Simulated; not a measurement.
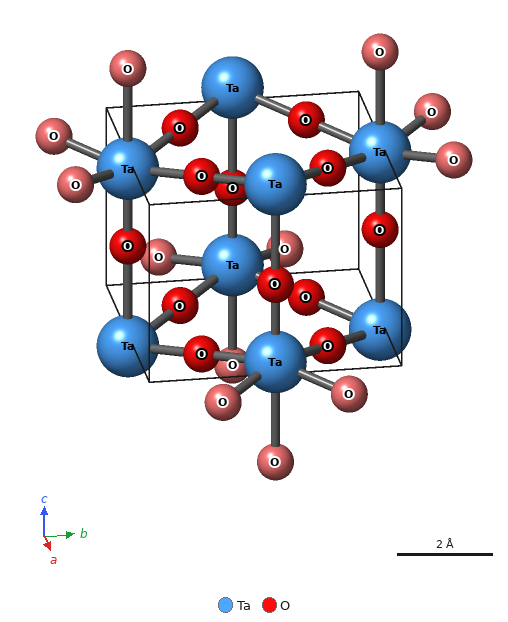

Fig. 1: The structure as given in the input (ball-and-stick view of the cell of the calculation, seen at an oblique angle; neighbours outside the cell are drawn fainter). Near neighbours in the crystal (not all of them lie inside the picture): Ta has 6 O at 1.78 to 2.29 Å; O has 2 Ta at 1.78 to 2.29 Å.

**Run report: TaO$_{3}$, geometry relaxation (part 1 of 2)**

The run: geometry relaxation of TaO$_{3}$ (P4/nmm, 8 atoms in the cell). Method and program: DFT PBE, scalar-relativistic, plane waves, PAW, no spin polarisation.

The structure was made by swapping elements on the sites of another compound; it need not be a known phase. It belongs to a series of runs on one base structure; here: W -> Ta on all its sites, cell and atoms relaxed.

The input
```yaml
crystal:
  lattice:
    - [5.4172851335, 0.0, 0.0]
    - [0.0, 5.4172851335, 0.0]
    - [0.0, 0.0, 4.069438126]
  atoms:
    - { symbol: Ta, position: [0.5, 0.0, 0.9314500664] }
    - { symbol: Ta, position: [0.0, 0.5, 0.0685499336] }
    - { symbol: O, position: [0.5, 0.0, 0.4949881715] }
    - { symbol: O, position: [0.0, 0.5, 0.5050118285] }
    - { symbol: O, position: [0.25, 0.25, 0.0] }
    - { symbol: O, position: [0.25, 0.75, 0.0] }
    - { symbol: O, position: [0.75, 0.75, 0.0] }
    - { symbol: O, position: [0.75, 0.25, 0.0] }
basis:
  ecutwfc: 420
kpoints:
  mp_grid: { grid: [4, 4, 6] }
hamiltonian:
  xc: pbe
scf:
  occupations: { method: gaussian, width: 0.1 }
output:
  forces: true
  stress: true
  eigenvalues: true
relax:
  adjacent_minimum: "off"
  f_tol: 0.05
  max_steps: 60
  cell: { stress_tol: 0.5 }
```

Run on 2 threads of AMD EPYC (Zen 3), 189 GiB of memory available, shared host.

Command:
```bash
dft run input.yaml --threads 2 --pin off --max-ram 5120MiB --backend cpu --events-out ev --progress --plain --runs-dir out
```

Log
```
Engine: dft, x86_64-unknown-linux-gnu
Pseudopotentials: kind: paw
Pseudopotential: Ta, paw, valence charge 13, recommended cutoff 420 eV (normal), Ta.paw
Pseudopotential: O, paw, valence charge 6, recommended cutoff 420 eV (normal), O.paw
Functional definition: PBE
  parameter kappa = 0.804
  parameter beta = 0.06672455060314922
  exchange = pbe_x(kappa = kappa, mu = beta*pi^2/3)
  correlation = pbe_c(beta = beta)
Crystal: 8 atoms, lattice volume = 119.426 Å³
Basis set: ecut = 420 eV, 2377 PW (Γ), exchange–correlation on 80×80×60 points (8 copies of the dense FFT grid, shifted against one another)
Bands: 39, of which v1, the nominal top of the filled ones, is band 31 counted from 1 (30 counted from 0)
Symmetry: 16 space group operations
Space group: P4/nmm (ITA 129), of the structure as read, at distance tolerance 4.9e-5 Å
k-points: 24 of 96
Non-local potential: Ta, projectors of the file, l = 0: 3, l = 1: 2, l = 2: 2, l = 3: 1
Non-local potential: O, projectors of the file, l = 0: 2, l = 1: 2, l = 2: 1
PAW form: soft (Blöchl's): semilocal exchange-correlation on the pseudo side does not see the compensation charge
PAW one-centre angular grid: Ta, 590 points (default); XC on 64 Gauss nodes
PAW one-centre angular grid: O, 110 points (default); XC on 64 Gauss nodes
Initial density: superposition of atomic densities (neutral atoms: chi_scale 0, normalization atom), corrected by the library's trained network
Initial wavefunctions: pseudopotential atomic-orbital guess
Functional: x = pbe(κ = 0.804, μ = 0.2195149727645171), c = pbe(β = 0.06672455060314922)
SCF iter   1: F=—  HF=-23271.734718 eV  |F-HF|=—  |Δ(HF+E_count)|=         —  Δρ=1.23e-2  dr2=1.91e-1  ethr=1.77e-3  ⟨swp⟩=4.9  Hψ=3704  notcnv=0  defer=27
preconditioner: auto → LDOS  [metal: Δε(μ)=0.054 eV  Ē_g=11.527 eV  σ=0.100 eV  W_gap=0.29  n_scr=30 (ndim 8)  ℏωp=23.0 eV  f_vac=0.201  D(μ)=6.50/eV (n_scr^D=64)  β→1.0]
SCF iter   2: F=—  HF=-23271.713619 eV  |F-HF|=—  |Δ(HF+E_count)|=   2.11e-2  Δρ=7.02e-3  dr2=4.89e-2  ethr=3.09e-4  ⟨swp⟩=2.6  Hψ=1690  notcnv=0  defer=35
SCF iter   3: F=—  HF=-23271.710560 eV  |F-HF|=—  |Δ(HF+E_count)|=   3.06e-3  Δρ=5.01e-3  dr2=4.13e-2  ethr=7.89e-5  ⟨swp⟩=2.5  Hψ=1688  notcnv=0  defer=35
SCF iter   4: F=—  HF=-23271.706162 eV  |F-HF|=—  |Δ(HF+E_count)|=   4.40e-3  Δρ=2.32e-3  dr2=7.84e-3  ethr=6.67e-5  ⟨swp⟩=1.6  Hψ=949  notcnv=0  defer=35
SCF iter   5: F=—  HF=-23271.705782 eV  |F-HF|=—  |Δ(HF+E_count)|=   3.79e-4  Δρ=5.52e-4  dr2=1.20e-4  ethr=1.27e-5  ⟨swp⟩=2.0  Hψ=1066  notcnv=0  defer=35
SCF iter   6: F=—  HF=-23271.705842 eV  |F-HF|=—  |Δ(HF+E_count)|=   5.94e-5  Δρ=2.42e-4  dr2=4.92e-5  ethr=1.93e-7  ⟨swp⟩=2.0  Hψ=1441  notcnv=0  defer=35
SCF iter   7: F=—  HF=-23271.705758 eV  |F-HF|=—  |Δ(HF+E_count)|=   8.37e-5  Δρ=3.72e-5  dr2=1.28e-6  ethr=7.93e-8  ⟨swp⟩=2.9  Hψ=1601  notcnv=0  defer=35
SCF iter   8: F=-23271.705758 eV  HF=-23271.705758 eV  |F-HF|=3.04e-8  |Δ(HF+E_count)|=   4.43e-7  Δρ=6.20e-6  dr2=2.56e-8  ethr=1.61e-10  ⟨swp⟩=9.5  Hψ=4420  notcnv=0
SCF 1 converged in 8 iterations: F = -23271.705758 eV  dr2 = 2.56e-8
  greatest PAW one-centre occupation: 0.999 electrons in one spin orbital (limit 2), on the Ta atom at site 1 (counted from 0), in its partial waves of l = 0
relax step   1: F+E_penalty+E_count = -23271.70575844 eV  Δ(F+E_penalty+E_count) = +0.000e0 eV  max|allowed force component| = 2.819e0 eV/Å  Δτ_max = 0.0000 Å  P = +11.642 GPa  Ω = 119.426 Å³  (8 SCF iters, dr2 threshold 1.00e-7 eV, accepted)
Crystal: 8 atoms, lattice volume = 124.522 Å³
Basis set: ecut = 420 eV, 2441 PW (Γ), exchange–correlation on 80×80×60 points (8 copies of the dense FFT grid, shifted against one another)
Initial density: handed on by an earlier stage of this run
Initial wavefunctions: those handed on with the density
iter 1 solved again at ethr=2.92e-4 eV; its pass at ethr=3.10e-3 eV (dr2=1.81e-1 eV) is discarded
SCF iter   1: F=—  HF=-23272.104387 eV  |F-HF|=—  |Δ(HF+E_count)|=         —  Δρ=1.24e-2  dr2=1.82e-1  ethr=2.92e-4  ⟨swp⟩=1.8  Hψ=4568  notcnv=0
preconditioner: auto → LDOS  [metal: Δε(μ)=0.025 eV  Ē_g=11.192 eV  σ=0.100 eV  W_gap=0.14  n_scr=30 (ndim 8)  ℏωp=22.6 eV  f_vac=0.219  D(μ)=9.02/eV (n_scr^D=104)  β→1.0]
SCF iter   2: F=—  HF=-23272.065173 eV  |F-HF|=—  |Δ(HF+E_count)|=   3.92e-2  Δρ=5.98e-3  dr2=5.12e-2  ethr=2.92e-4  ⟨swp⟩=2.3  Hψ=1878  notcnv=0  defer=1
SCF iter   3: F=—  HF=-23272.059162 eV  |F-HF|=—  |Δ(HF+E_count)|=   6.01e-3  Δρ=3.91e-3  dr2=2.41e-2  ethr=8.26e-5  ⟨swp⟩=2.0  Hψ=1849  notcnv=0  defer=6
SCF iter   4: F=—  HF=-23272.056799 eV  |F-HF|=—  |Δ(HF+E_count)|=   2.36e-3  Δρ=2.51e-3  dr2=1.05e-2  ethr=3.89e-5  ⟨swp⟩=1.5  Hψ=1029  notcnv=0  defer=7
SCF iter   5: F=—  HF=-23272.055868 eV  |F-HF|=—  |Δ(HF+E_count)|=   9.31e-4  Δρ=1.23e-3  dr2=2.13e-3  ethr=1.69e-5  ⟨swp⟩=1.0  Hψ=916  notcnv=0  defer=7
SCF iter   6: F=—  HF=-23272.055727 eV  |F-HF|=—  |Δ(HF+E_count)|=   1.42e-4  Δρ=4.00e-4  dr2=2.50e-4  ethr=3.44e-6  ⟨swp⟩=1.2  Hψ=996  notcnv=0  defer=7
SCF iter   7: F=—  HF=-23272.055398 eV  |F-HF|=—  |Δ(HF+E_count)|=   3.28e-4  Δρ=5.98e-5  dr2=3.28e-6  ethr=4.03e-7  ⟨swp⟩=2.0  Hψ=1052  notcnv=0  defer=7
SCF iter   8: F=-23272.055401 eV  HF=-23272.055401 eV  |F-HF|=8.14e-9  |Δ(HF+E_count)|=   2.24e-6  Δρ=7.62e-6  dr2=3.90e-8  ethr=1.29e-9  ⟨swp⟩=9.7  Hψ=4420  notcnv=0
SCF 2 converged in 8 iterations: F = -23272.055401 eV  dr2 = 3.90e-8
relax step   2: F+E_penalty+E_count = -23272.05540060 eV  Δ(F+E_penalty+E_count) = -3.496e-1 eV  max|allowed force component| = 1.249e0 eV/Å  Δτ_max = 0.0650 Å  P = -0.661 GPa  Ω = 124.522 Å³  energy of the carried Pulay correction = -1.869e-2 eV  (8 SCF iters, dr2 threshold 8.00e-7 eV, accepted)
Crystal: 8 atoms, lattice volume = 124.021 Å³
Basis set: ecut = 420 eV, 2433 PW (Γ), exchange–correlation on 80×80×60 points (8 copies of the dense FFT grid, shifted against one another)
iter 1 solved again at ethr=1.37e-5 eV; its pass at ethr=3.10e-3 eV (dr2=8.49e-3 eV) is discarded
SCF iter   1: F=—  HF=-23272.124752 eV  |F-HF|=—  |Δ(HF+E_count)|=         —  Δρ=3.16e-3  dr2=8.45e-3  ethr=1.37e-5  ⟨swp⟩=2.0  Hψ=5026  notcnv=0
preconditioner: auto → LDOS  [metal: Δε(μ)=0.019 eV  Ē_g=11.109 eV  σ=0.100 eV  W_gap=0.11  n_scr=30 (ndim 8)  ℏωp=22.6 eV  f_vac=0.207  D(μ)=7.15/eV (n_scr^D=68)  β→1.0]
SCF iter   2: F=—  HF=-23272.123950 eV  |F-HF|=—  |Δ(HF+E_count)|=   8.02e-4  Δρ=1.94e-3  dr2=4.68e-3  ethr=1.36e-5  ⟨swp⟩=2.1  Hψ=1611  notcnv=0
SCF iter   3: F=—  HF=-23272.122518 eV  |F-HF|=—  |Δ(HF+E_count)|=   1.43e-3  Δρ=3.44e-4  dr2=1.32e-4  ethr=7.54e-6  ⟨swp⟩=2.0  Hψ=1531  notcnv=0
SCF iter   4: F=—  HF=-23272.122218 eV  |F-HF|=—  |Δ(HF+E_count)|=   3.00e-4  Δρ=1.08e-4  dr2=1.28e-5  ethr=2.14e-7  ⟨swp⟩=2.3  Hψ=1616  notcnv=0
SCF iter   5: F=-23272.122216 eV  HF=-23272.122216 eV  |F-HF|=5.28e-8  |Δ(HF+E_count)|=   1.96e-6  Δρ=1.92e-5  dr2=3.59e-7  ethr=1.29e-9  ⟨swp⟩=5.5  Hψ=4487  notcnv=0
SCF 3 converged in 5 iterations: F = -23272.122216 eV  dr2 = 3.59e-7
relax step   3: F+E_penalty+E_count = -23272.12221593 eV  Δ(F+E_penalty+E_count) = -6.682e-2 eV  max|allowed force component| = 9.495e-1 eV/Å  Δτ_max = 0.0223 Å  P = -0.913 GPa  Ω = 124.021 Å³  energy of the carried Pulay correction = -1.689e-2 eV  (5 SCF iters, dr2 threshold 8.00e-7 eV, accepted)
Crystal: 8 atoms, lattice volume = 122.922 Å³
Basis set: ecut = 420 eV, 2409 PW (Γ), exchange–correlation on 80×80×60 points (8 copies of the dense FFT grid, shifted against one another)
iter 1 solved again at ethr=1.47e-4 eV; its pass at ethr=3.10e-3 eV (dr2=9.12e-2 eV) is discarded
SCF iter   1: F=—  HF=-23272.246410 eV  |F-HF|=—  |Δ(HF+E_count)|=         —  Δρ=1.24e-2  dr2=9.31e-2  ethr=1.47e-4  ⟨swp⟩=1.9  Hψ=4842  notcnv=0
preconditioner: auto → LDOS  [metal: Δε(μ)=0.035 eV  Ē_g=11.068 eV  σ=0.100 eV  W_gap=0.19  n_scr=30 (ndim 8)  ℏωp=22.7 eV  f_vac=0.207  D(μ)=5.67/eV (n_scr^D=46)  β→1.0]
SCF iter   2: F=—  HF=-23272.239617 eV  |F-HF|=—  |Δ(HF+E_count)|=   6.79e-3  Δρ=5.98e-3  dr2=4.96e-2  ethr=1.47e-4  ⟨swp⟩=3.0  Hψ=1945  notcnv=0
SCF iter   3: F=—  HF=-23272.219569 eV  |F-HF|=—  |Δ(HF+E_count)|=   2.00e-2  Δρ=9.24e-4  dr2=5.45e-4  ethr=8.00e-5  ⟨swp⟩=2.0  Hψ=1824  notcnv=0
SCF iter   4: F=—  HF=-23272.219539 eV  |F-HF|=—  |Δ(HF+E_count)|=   3.06e-5  Δρ=4.43e-4  dr2=2.74e-4  ethr=8.78e-7  ⟨swp⟩=2.0  Hψ=1639  notcnv=0
SCF iter   5: F=—  HF=-23272.219467 eV  |F-HF|=—  |Δ(HF+E_count)|=   7.11e-5  Δρ=5.32e-5  dr2=1.87e-6  ethr=4.41e-7  ⟨swp⟩=3.0  Hψ=1834  notcnv=0
SCF iter   6: F=-23272.219469 eV  HF=-23272.219469 eV  |F-HF|=1.33e-7  |Δ(HF+E_count)|=   1.63e-6  Δρ=1.54e-5  dr2=2.80e-7  ethr=1.29e-9  ⟨swp⟩=6.6  Hψ=4139  notcnv=0
SCF 4 converged in 6 iterations: F = -23272.219469 eV  dr2 = 2.80e-7
relax step   4: F+E_penalty+E_count = -23272.21946892 eV  Δ(F+E_penalty+E_count) = -9.725e-2 eV  max|allowed force component| = 3.144e-1 eV/Å  Δτ_max = 0.1071 Å  P = +0.059 GPa  Ω = 122.922 Å³  energy of the carried Pulay correction = -1.291e-2 eV  (6 SCF iters, dr2 threshold 8.00e-7 eV, accepted)
Crystal: 8 atoms, lattice volume = 123.297 Å³
Basis set: ecut = 420 eV, 2417 PW (Γ), exchange–correlation on 80×80×60 points (8 copies of the dense FFT grid, shifted against one another)
iter 1 solved again at ethr=5.30e-4 eV; its pass at ethr=3.10e-3 eV (dr2=3.29e-1 eV) is discarded
SCF iter   1: F=—  HF=-23272.285118 eV  |F-HF|=—  |Δ(HF+E_count)|=         —  Δρ=2.12e-2  dr2=3.28e-1  ethr=5.30e-4  ⟨swp⟩=1.7  Hψ=4527  notcnv=0
preconditioner: auto → LDOS  [metal: Δε(μ)=0.009 eV  Ē_g=11.016 eV  σ=0.100 eV  W_gap=0.05  n_scr=30 (ndim 8)  ℏωp=22.7 eV  f_vac=0.212  D(μ)=5.64/eV (n_scr^D=46)  β→1.0]
SCF iter   2: F=—  HF=-23272.250758 eV  |F-HF|=—  |Δ(HF+E_count)|=   3.44e-2  Δρ=8.22e-3  dr2=8.05e-2  ethr=5.29e-4  ⟨swp⟩=3.0  Hψ=2015  notcnv=0
SCF iter   3: F=—  HF=-23272.225977 eV  |F-HF|=—  |Δ(HF+E_count)|=   2.48e-2  Δρ=3.53e-3  dr2=1.73e-2  ethr=1.30e-4  ⟨swp⟩=2.0  Hψ=1824  notcnv=0
SCF iter   4: F=—  HF=-23272.224786 eV  |F-HF|=—  |Δ(HF+E_count)|=   1.19e-3  Δρ=2.12e-3  dr2=7.13e-3  ethr=2.79e-5  ⟨swp⟩=1.0  Hψ=936  notcnv=0
SCF iter   5: F=—  HF=-23272.224308 eV  |F-HF|=—  |Δ(HF+E_count)|=   4.78e-4  Δρ=8.37e-4  dr2=1.05e-3  ethr=1.15e-5  ⟨swp⟩=2.0  Hψ=993  notcnv=0
SCF iter   6: F=—  HF=-23272.224209 eV  |F-HF|=—  |Δ(HF+E_count)|=   9.93e-5  Δρ=2.93e-4  dr2=1.13e-4  ethr=1.69e-6  ⟨swp⟩=2.2  Hψ=1475  notcnv=0
SCF iter   7: F=—  HF=-23272.224064 eV  |F-HF|=—  |Δ(HF+E_count)|=   1.45e-4  Δρ=6.01e-5  dr2=2.37e-6  ethr=1.83e-7  ⟨swp⟩=2.7  Hψ=1589  notcnv=0
SCF iter   8: F=-23272.224065 eV  HF=-23272.224065 eV  |F-HF|=5.33e-9  |Δ(HF+E_count)|=   1.82e-6  Δρ=7.15e-6  dr2=6.16e-8  ethr=1.29e-9  ⟨swp⟩=7.6  Hψ=4036  notcnv=0
SCF 5 converged in 8 iterations: F = -23272.224065 eV  dr2 = 6.16e-8
relax step   5: F+E_penalty+E_count = -23272.22406539 eV  Δ(F+E_penalty+E_count) = -4.596e-3 eV  max|allowed force component| = 3.953e-2 eV/Å  Δτ_max = 0.1382 Å  P = -0.051 GPa  Ω = 123.297 Å³  energy of the carried Pulay correction = -1.427e-2 eV  (8 SCF iters, dr2 threshold 8.00e-7 eV, accepted)
Crystal: 8 atoms, lattice volume = 123.180 Å³
iter 1 solved again at ethr=6.21e-5 eV; its pass at ethr=3.10e-3 eV (dr2=3.85e-2 eV) is discarded
SCF iter   1: F=—  HF=-23272.251763 eV  |F-HF|=—  |Δ(HF+E_count)|=         —  Δρ=5.71e-3  dr2=3.80e-2  ethr=6.21e-5  ⟨swp⟩=2.1  Hψ=4216  notcnv=0
preconditioner: auto → LDOS  [metal: Δε(μ)=0.035 eV  Ē_g=11.019 eV  σ=0.100 eV  W_gap=0.19  n_scr=30 (ndim 8)  ℏωp=22.7 eV  f_vac=0.209  D(μ)=6.40/eV (n_scr^D=62)  β→1.0]
SCF iter   2: F=—  HF=-23272.246882 eV  |F-HF|=—  |Δ(HF+E_count)|=   4.88e-3  Δρ=2.69e-3  dr2=6.65e-3  ethr=6.13e-5  ⟨swp⟩=2.6  Hψ=1529  notcnv=0
SCF iter   3: F=—  HF=-23272.246756 eV  |F-HF|=—  |Δ(HF+E_count)|=   1.25e-4  Δρ=1.77e-3  dr2=4.87e-3  ethr=1.07e-5  ⟨swp⟩=2.1  Hψ=1503  notcnv=0
SCF iter   4: F=—  HF=-23272.246178 eV  |F-HF|=—  |Δ(HF+E_count)|=   5.78e-4  Δρ=7.31e-4  dr2=8.30e-4  ethr=7.86e-6  ⟨swp⟩=2.2  Hψ=1553  notcnv=0
SCF iter   5: F=—  HF=-23272.246147 eV  |F-HF|=—  |Δ(HF+E_count)|=   3.11e-5  Δρ=2.62e-4  dr2=9.56e-5  ethr=1.34e-6  ⟨swp⟩=2.3  Hψ=1270  notcnv=0
SCF iter   6: F=—  HF=-23272.245987 eV  |F-HF|=—  |Δ(HF+E_count)|=   1.60e-4  Δρ=7.18e-5  dr2=5.22e-6  ethr=1.54e-7  ⟨swp⟩=2.6  Hψ=1731  notcnv=0
SCF iter   7: F=-23272.245988 eV  HF=-23272.245988 eV  |F-HF|=2.48e-7  |Δ(HF+E_count)|=   6.23e-7  Δρ=2.03e-5  dr2=2.31e-7  ethr=1.29e-9  ⟨swp⟩=4.5  Hψ=4053  notcnv=0
SCF 6 converged in 7 iterations: F = -23272.245988 eV  dr2 = 2.31e-7
relax step   6: F+E_penalty+E_count = -23272.24598811 eV  Δ(F+E_penalty+E_count) = -2.192e-2 eV  max|allowed force component| = 3.322e-3 eV/Å  Δτ_max = 0.0196 Å  P = +0.008 GPa  Ω = 123.180 Å³  energy of the carried Pulay correction = -1.385e-2 eV  (7 SCF iters, dr2 threshold 8.00e-7 eV, accepted)
Basis set: ecut = 420 eV, 2441 PW (Γ), exchange–correlation on 80×80×54 points (8 copies of the dense FFT grid, shifted against one another)
Initial wavefunctions: pseudopotential atomic-orbital guess (no wavefunctions were taken with the density)
iter 1 solved again at ethr=9.97e-8 eV; its pass at ethr=3.10e-3 eV (dr2=6.18e-5 eV) is discarded
SCF iter   1: F=—  HF=-23272.271198 eV  |F-HF|=—  |Δ(HF+E_count)|=         —  Δρ=5.71e-4  dr2=4.86e-5  ethr=9.97e-8  ⟨swp⟩=3.0  Hψ=6084  notcnv=0
preconditioner: auto → LDOS  [metal: Δε(μ)=0.049 eV  Ē_g=11.019 eV  σ=0.100 eV  W_gap=0.27  n_scr=30 (ndim 8)  ℏωp=22.7 eV  f_vac=0.211  D(μ)=5.50/eV (n_scr^D=46)  β→1.0]
SCF iter   2: F=—  HF=-23272.272420 eV  |F-HF|=—  |Δ(HF+E_count)|=   1.22e-3  Δρ=2.07e-4  dr2=4.14e-5  ethr=7.84e-8  ⟨swp⟩=2.7  Hψ=1618  notcnv=0
SCF iter   3: F=—  HF=-23272.272405 eV  |F-HF|=—  |Δ(HF+E_count)|=   1.49e-5  Δρ=7.60e-5  dr2=8.12e-6  ethr=6.67e-8  ⟨swp⟩=2.0  Hψ=1439  notcnv=0
SCF iter   4: F=—  HF=-23272.272411 eV  |F-HF|=—  |Δ(HF+E_count)|=   6.07e-6  Δρ=3.44e-5  dr2=1.51e-6  ethr=1.31e-8  ⟨swp⟩=2.9  Hψ=1737  notcnv=0
SCF iter   5: F=—  HF=-23272.272410 eV  |F-HF|=—  |Δ(HF+E_count)|=   1.27e-6  Δρ=2.11e-5  dr2=6.74e-7  ethr=2.43e-9  ⟨swp⟩=1.0  Hψ=936  notcnv=0
SCF iter   6: F=—  HF=-23272.272410 eV  |F-HF|=—  |Δ(HF+E_count)|=   5.94e-9  Δρ=5.44e-6  dr2=3.82e-8  ethr=1.09e-9  ⟨swp⟩=1.1  Hψ=941  notcnv=0
SCF iter   7: F=-23272.272410 eV  HF=-23272.272410 eV  |F-HF|=1.46e-11  |Δ(HF+E_count)|=   1.01e-9  Δρ=8.58e-7  dr2=9.80e-10  ethr=1.29e-11  ⟨swp⟩=3.2  Hψ=3484  notcnv=0
SCF 7 converged in 7 iterations: F = -23272.272410 eV  dr2 = 9.80e-10
relax step   7: F+E_penalty+E_count = -23272.27240964 eV  Δ(F+E_penalty+E_count) = -2.642e-2 eV  max|allowed force component| = 3.246e-3 eV/Å  Δτ_max = 0.0000 Å  P = +0.340 GPa  Ω = 123.180 Å³  stress off target by 5.29e-1 GPa  SCF on the basis re-selected at this cell (its energy is not comparable with the rows above)  (7 SCF iters)
basis re-selected at this cell: Δ(F+E_penalty+E_count) = -2.642e-2 eV, ΔP = +0.332 GPa vs the last step (what re-selecting the basis moved, of the pressure what is left beyond the Pulay correction that the steps carried, after the strain that the cell walked since its last selection, with what the two solves' SCF thresholds leave and, on support functions, any second-order correction that the steps lacked; it is no measure of the basis error at this ecutwfc). The dense FFT grid was sized anew with the basis: this SCF ran on 40×40×27 points, the steps before it on 40×40×30, so part of this shift can come from that change (see relax.cell in the input reference). This SCF's stress stands 5.29e-1 GPa from its target on what of the cell is left free (relax.cell.stress_tol is 5.00e-1 GPa) and its largest allowed force component is 3.25e-3 eV/Å (relax.f_tol is 5.00e-2 eV/Å): not within both, so this SCF does not close the relaxation
Crystal: 8 atoms, lattice volume = 123.399 Å³
iter 1 solved again at ethr=8.05e-7 eV; its pass at ethr=3.10e-3 eV (dr2=4.99e-4 eV) is discarded
```

Timing: the PBE cell relaxation behind this (8 atoms in its input) needed 71 s (wall time) on 2 threads of AMD EPYC (Zen 3). The machine was shared, so the time is rough. The program was a development build.
